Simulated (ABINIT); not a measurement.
# CsSnBr3 (Pm-3m): G0W0 in ABINIT against the screening cutoff in the self-energy, part 2 of 2

Aim: move the screening cutoff in the self-energy of a G0W0 run on CsSnBr3 (Pm-3m) over a wide range.

ABINIT 10.8.3; PBE and many-body steps on it, plane waves. Known limits of the many-body steps: not at the basis limit; exchange with frozen shells missing; screening runs away on this mesh; no spin-orbit coupling; coarse k mesh.

So far. Step 5 (2.8 Ha): The gap on the mesh goes from 0.50 eV to 1.02 eV, a correction of +0.52 eV. Step 6 (4 Ha): Against the run before, the gap moves by +0.064 eV.

## 7. 6 Ha

Level of this step: G0W0 on PBE, plane waves, norm-conserving pseudopotentials (ABINIT).

run.abi reads:

```
acell 3*1.0 Angstrom
rprim 
  5.839005610000 0.000000000000 0.000000000000
  0.000000000000 5.839005610000 0.000000000000
  0.000000000000 0.000000000000 5.839005610000
ntypat 3
znucl 55 50 35
natom 5
typat 1 2 3 3 3
xred 
  0.000000000000 0.000000000000 0.000000000000
  0.500000000000 0.500000000000 0.500000000000
  0.500000000000 0.000000000000 0.500000000000
  0.500000000000 0.500000000000 0.000000000000
  0.000000000000 0.500000000000 0.500000000000
pp_dirpath "pseudos"
pseudos "Cs.upf, Sn.upf, Br.upf"
ecut 32
ngkpt 2 2 2
nshiftk 1
shiftk 0 0 0
kptopt 1
chksymbreak 0
istwfk *1
occopt 1
irdwfk 1
optdriver 4
nband 616
gwcalctyp 0
ecutsigx 32
symsigma 1
nkptgw 2
kptgw 
  0.5000000000 0.5000000000 0.5000000000
  0.0000000000 0.0000000000 0.0000000000
bdgw 
  19 25
  20 25
ecuteps 6
irdscr 1
ppmodel 1
indata_prefix "in"
outdata_prefix "out"
tmpdata_prefix "tmp"
```

The run is started by

```bash
$ OMP_NUM_THREADS=1 mpirun -n 8 abinit run.abi > log
```

Output:

```text
.Version 10.8.3 of ABINIT. v10.8.2 released Aug 2026.

 Symmetries : space group Pm -3 m (#221); Bravais cP (primitive cubic)
[... echo of the input left out ...]
== DATASET  1 ==================================================================
-   mpi_nproc: 8, omp_nthreads: 1 (-1 if OMP is not activated)

--- !DatasetInfo
iteration_state: {dtset: 1, }
dimensions: {natom: 5, nkpt: 4, mband: 616, nsppol: 1, nspinor: 1, nspden: 1, mpw: 11656, }
cutoff_energies: {ecut:  32.0, pawecutdg:  -1.0, }
[...]
Band     E0 <VxcDFT>   SigX SigC(E0)      Z dSigC/dE  Sig(E)    E-E0       E
[...]
24   6.058  -6.382  -2.748  -3.517   0.824  -0.214  -6.286   0.096   6.154
       25   6.058  -6.382  -2.748  -3.517   0.824  -0.214  -6.286   0.096   6.154

== END DATASET(S) ==============================================================
================================================================================

 -outvars: echo values of variables after computation  --------
           etotal      0.0000000000E+00
            nband         616
             nkpt           4
          spgroup         221
 [... the other variables as echoed above ...]

 Calculation completed.
```

Wall time 2.8 min (8 MPI ranks of Intel Xeon Platinum 8488C (Sapphire Rapids), shared host); peak memory 7.2 GiB.

Numbers from this step:

- G0W0 gap on the points computed: 1.149 eV
- starting gap on the mesh: 0.5042 eV
- k of the valence top: 0.5, 0.5, 0.5
- k of the conduction bottom: 0.5, 0.5, 0.5
- least direct G0W0 gap on the computed points: 1.149 eV

Against the run before, the gap moves by +0.064 eV.

## 8. 8 Ha

run.abi, as its differences from that of step 7:

```diff
@@ -38,3 +38,3 @@
   20 25
-ecuteps 6
+ecuteps 8
 irdscr 1
```

Output:

```text
.Version 10.8.3 of ABINIT. v10.8.2 released Aug 2026.

 Symmetries : space group Pm -3 m (#221); Bravais cP (primitive cubic)
[... echo of the input left out ...]
== DATASET  1 ==================================================================
-   mpi_nproc: 8, omp_nthreads: 1 (-1 if OMP is not activated)

--- !DatasetInfo
iteration_state: {dtset: 1, }
dimensions: {natom: 5, nkpt: 4, mband: 616, nsppol: 1, nspinor: 1, nspden: 1, mpw: 11656, }
cutoff_energies: {ecut:  32.0, pawecutdg:  -1.0, }
[...]
Band     E0 <VxcDFT>   SigX SigC(E0)      Z dSigC/dE  Sig(E)    E-E0       E
[...]
24   6.058  -6.382  -2.748  -3.520   0.824  -0.214  -6.288   0.094   6.152
       25   6.058  -6.382  -2.748  -3.520   0.824  -0.214  -6.288   0.094   6.152

== END DATASET(S) ==============================================================
================================================================================

 -outvars: echo values of variables after computation  --------
           etotal      0.0000000000E+00
            nband         616
             nkpt           4
          spgroup         221
 [... the other variables as echoed above ...]

 Calculation completed.
```

Wall time 5.9 min (8 MPI ranks); peak memory 9.8 GiB.

Numbers from this step:

```
G0W0 gap on the points computed              : 1.169 eV
starting gap on the mesh                     : 0.5042 eV
k of the valence top                         : 0.5, 0.5, 0.5
k of the conduction bottom                   : 0.5, 0.5, 0.5
least direct G0W0 gap on the computed points : 1.169 eV
```

Against the run before, the gap moves by +0.020 eV.

## 9. The runs together

Times are wall times on 8 MPI ranks of Intel Xeon Platinum 8488C (Sapphire Rapids), shared host, good to a factor of about two. A run's time includes the screening step that it read.

| run | mesh | bands | screening cutoff (eV) | DFT gap (eV) | gap on the mesh (eV) | direct (eV) | ε∞ used | time |
| --- | --- | --- | --- | --- | --- | --- | --- | --- |
| 0.8 Ha | 2×2×2 | 616 | 21.8 | 0.504 | 0.696 | 0.696 | 109.98 | 6.8 min |
| 1.6 Ha | 2×2×2 | 616 | 43.5 | 0.504 | 0.811 | 0.811 | 109.98 | 6.8 min |
| 2.8 Ha | 2×2×2 | 616 | 76.2 | 0.504 | 1.021 | 1.021 | 109.98 | 7.1 min |
| 4 Ha | 2×2×2 | 616 | 108.8 | 0.504 | 1.085 | 1.085 | 109.98 | 7.4 min |
| 6 Ha | 2×2×2 | 616 | 163.3 | 0.504 | 1.149 | 1.149 | 109.98 | 9.3 min |
| 8 Ha | 2×2×2 | 616 | 217.7 | 0.504 | 1.169 | 1.169 | 109.98 | 12 min |

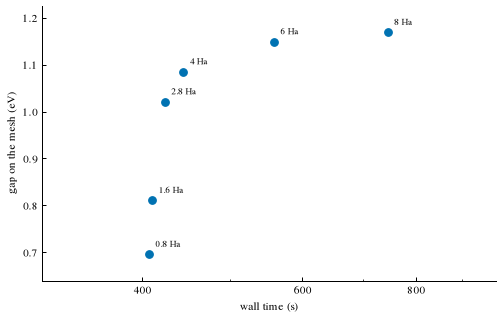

Result against wall time.

## 10. Outcome

```
0.8 Ha       : 0.696 eV
1.6 Ha       : 0.811 eV
2.8 Ha       : 1.021 eV
4 Ha         : 1.085 eV
6 Ha         : 1.149 eV
8 Ha         : 1.169 eV
known limits : not at the basis limit; exchange with frozen shells missing; screening runs away on this mesh; no spin-orbit coupling; coarse k mesh
```

**Reading.** The setting moved: screening cutoff in the self-energy. From 0.8 Ha to 8 Ha the gap moves by +0.47 eV. The last step still moves it by +0.020 eV. Bands and screening cutoff are coupled, so a series along one setting does not show full convergence. Bands and cutoff are finite, so the gap is not at the basis limit. The miss can reach some tenths of an eV and take either sign; the mesh is an error of its own. In the G0W0 runs levels were corrected at 2 k points alone, so a gap called «on the mesh» is the least over those, and an edge elsewhere would be missed. The 2×2×2 mesh is coarse for this cell, which bears on the long-range parts of exchange and screening. This is the ideal cubic cell; many perovskites, halides above all, are cubic only on average, and local tilts or off-centring can widen the gap. The norm-conserving file of at least one element keeps a d shell over frozen s and p shells of the same row. Exchange with those shells is missing from the self-energy, an error of 0.3 to 0.9 eV in cases checked, whose sign depends on which edge lies on those atoms. For the PBE start: On this mesh the RPA ε∞ passes 90, more than nearly any semiconductor shows; a coarse mesh does this where one point with a narrow direct gap carries much weight. The screening is then too strong, and the G0W0 gap should not be taken as the material's. The many-body steps are scalar-relativistic: spin-orbit coupling is not in them.

[Paths, hosts, dates, memory and timing lines, banners, echoed tables and standing remarks are left out of the program output.]

[Logs are printed without paths, hosts, clocks, repeated set-up lines and the standing remarks that a program may print on its own settings, such as how far it seeks lower states.]

[Runs of the session that timed out or met a known fault of the program may be left out.]

[Hosts, paths, dates, database ids (printed as entryN), source tags and the programs' standing remarks are cut or masked in the printed files.]

[G0W0 gaps are taken among the corrected bands and points alone; a level outside them can change the order at an edge.]

[Where the unnamed code stands beside ABINIT at settings called matched, ABINIT's density can come from a denser mesh and the files from another edition; pairs whose starting gaps differed by over 0.03 eV were left out, so agreement reads better than it is.]
